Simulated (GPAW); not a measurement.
# Spinning sidebands of ⁷Li in LiMnF₄

LiMnF₄ (space group P2/c, No. 13). Its Mn ions each carry a spin of 2, and some of their spin density reaches the other nuclei. That density was computed in GPAW with revPBE (U = 3.9 eV on Mn), relaxed atoms and all moments parallel, and scaled down to the polarisation that a field gives above the ordering temperature, as S(S + 1)/(T − θ), with θ set to zero, which leaves the size of the shifts rough. The spread of the sidebands comes from the dipole fields of the ions. The spectra are drawn for 9.4 T (155.6 MHz) and 330 K, with lines of a set width; real ones are often much broader and then run together.

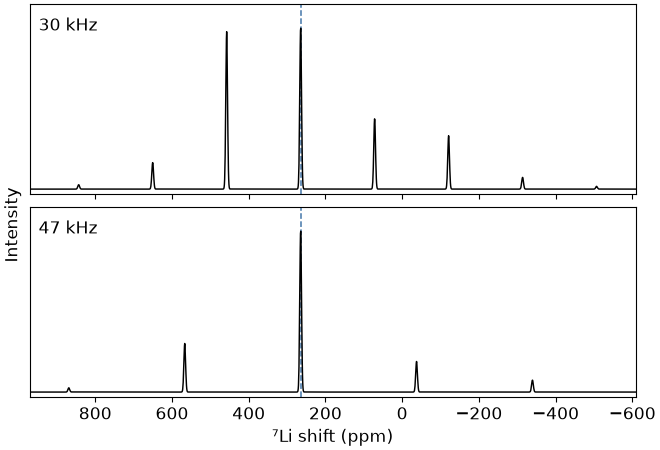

The isotropic line stands at 265 ppm (dashed) in both spectra. All others are sidebands, 193 ppm apart at 30 kHz and 302 ppm at 47 kHz, so they move when the rate changes and give themselves away. Faster spinning also leaves fewer of them. Orbital shifts and those from an anisotropic g aren't included. Quadrupolar couplings are left out too. Whether LiMnF₄ takes this structure at room conditions isn't tested here.

Run time: 85 s on 4 MPI ranks of Arm Neoverse V2, shared host (GPAW, SCF, revPBE+U, spin-polarised, LiMnF4, 12 atoms, k-mesh 4×4×4, cutoff 500 eV).
